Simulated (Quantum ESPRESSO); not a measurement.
# Energy of CaMn₂P₂ against its magnetic moment

CaMn₂P₂ in the trigonal space group P3̄m1, a = 3.795 Å and c = 6.782 Å. The total spin moment was held at a series of values (the cell holds 5 atoms), computed with PBEsol in Quantum ESPRESSO (a plane-wave cutoff of 544 eV and 8 × 8 × 4 k-points). The second plot shows the slope dE/dM, which is the magnetic field needed to hold each moment (1 meV/μB is 17.3 T). Energies count from the state without a moment.

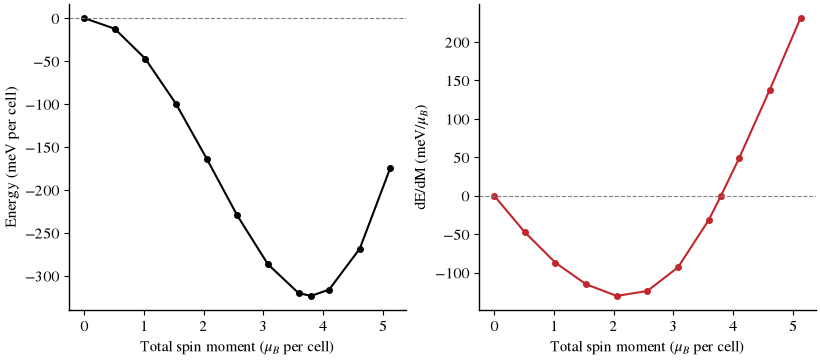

The curve falls from the start: without spin the crystal is unstable towards a moment, as by Stoner's criterion. A run with a free moment settles at 3.80 μB per cell, where the slope vanishes. The lowest point of the curve is 324 meV below the state without spin. Holding 5.13 μB would take about 4000 T. Only uniform moments are compared here, while the real crystal is an antiferromagnet below about 70 K (arXiv:2105.02394). The cell is a computed one from the Materials Project, not a measured one.

Wall times in the study that this comes from, which may hold more runs than are used here (Quantum ESPRESSO's pw.x, SCF, PBEsol, spin-polarised, CaMn2P2, 5 atoms, k-mesh 8×8×4, cutoff 544.2 eV): 12 runs, 65 to 84 s each, on 2 MPI ranks of Intel Xeon 6975P-C (Granite Rapids), shared host.

[This study's Quantum ESPRESSO runs used version 7.5.]
